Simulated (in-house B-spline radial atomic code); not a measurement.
Xe²⁵⁺: RPA and GW calculation

- system: Xe²⁵⁺, configuration [Ar] 3d10 4s1.
- method: RPA, second-order and SOSEX correlation energies and G0W0 (contour deformation) on a non-relativistic mean field, all electrons, B-spline basis (in-house B-spline radial atomic code)

### Input
```
Z = 54
electrons = 29.0
configuration = [Ar] 3d10 4s1
hamiltonian = nr
method = oep
lmax = 9
spin_polarised = True
box_radius = 3.47
intervals = 66
ion_configuration = [Ar] 3d10
```

Hardware: 1 thread of Intel Xeon (Granite Rapids), 16 GiB of memory available, shared host.

Launched within a batch (the task file carries these settings):
```bash
python <driver script> task.json out
```

The program writes its results to a structured record and prints no log; tables and figures of this report are taken from that record.

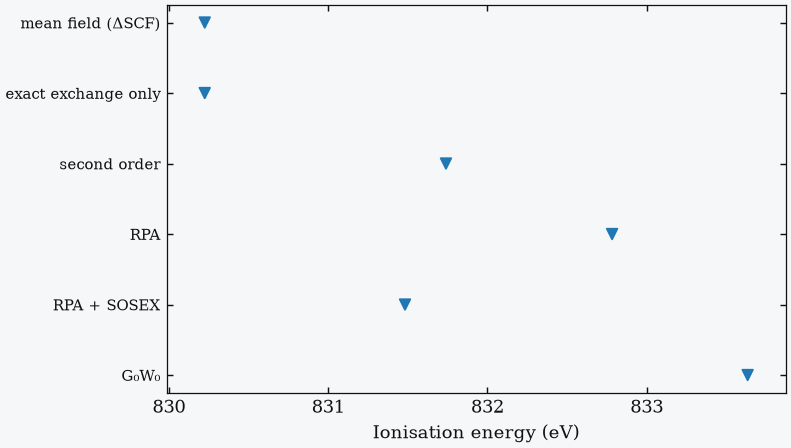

Fig. 1: The ionisation energy of Xe²⁵⁺ ([Ar] 3d¹⁰ 4s → [Ar] 3d¹⁰) across levels of theory. All-electron spherical atom, non-relativistic, exchange-only OEP start, no spin-orbit coupling, Breit or QED terms; computed with a B-spline radial code. Differences of total energies, each species on its own start, beside the G₀W₀ level. The values run from 830.22 eV (mean field (ΔSCF) and exact exchange only) to 833.63 eV (G₀W₀).

| Method | Ionisation energy (eV) |
| --- | --- |
| mean field (ΔSCF) | 830.22 |
| exact exchange only | 830.22 |
| second order | 831.74 |
| RPA | 832.78 |
| RPA + SOSEX | 831.48 |
| G₀W₀ | 833.63 |

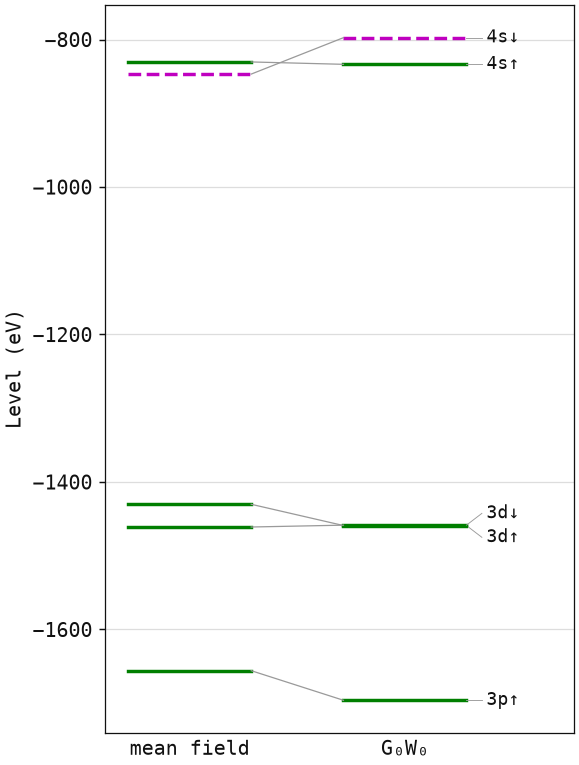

Fig. 2: Mean-field and G₀W₀ levels (solid occupied, dashed empty) for Xe²⁵⁺ ([Ar] 3d¹⁰ 4s). The quasi-particle equation is solved at full frequency; levels of low quasi-particle weight Z are left out. Σ columns are in eV, and Σc holds an estimate for the angular momenta beyond the basis. G₀W₀ moves the highest occupied level, 4s↑, from −830.4 to −833.6 eV (renormalisation factor Z = 0.98). The empty level 4s↓ goes from −846.9 to −797.5 eV.

```tsv
Level	Mean field (eV)	Σx − vxc (eV)	Σc (eV)	Z	G₀W₀ (eV)
4s↓	−846.9	54.7	−5.3	0.95	−797.5
4s↑	−830.4	0.0	−3.2	0.98	−833.6
3d↓	−1461.1	0.0	2.5	0.99	−1458.6
3d↑	−1430.3	−31.6	2.8	0.99	−1459.1
3p↑	−1655.9	−46.0	5.8	0.96	−1696.0
```

### Results in brief

| quantity | value |
| --- | --- |
| outcome | converged |
| mean-field total energy | −6937.44385 hartree |
| total energy with exact exchange alone | −6937.44385 hartree |
| exact exchange energy | −153.32651 hartree |
| RPA correlation, extrapolated in the angular momentum of the empty orbitals | −2.25359 hartree |
| RPA correlation, as summed | −2.22248 hartree |
| direct second-order term | −2.39412 hartree |
| second-order exchange term | 0.71087 hartree |
| SOSEX term | 0.68349 hartree |
| wall time | 3.6 s |

### Remarks

Relativity is left out, which matters for an atom this heavy. Limits: empty minority-spin level lies below the highest occupied level: each spin potential is zero at infinity, spin occupations fixed; relativity is absent.
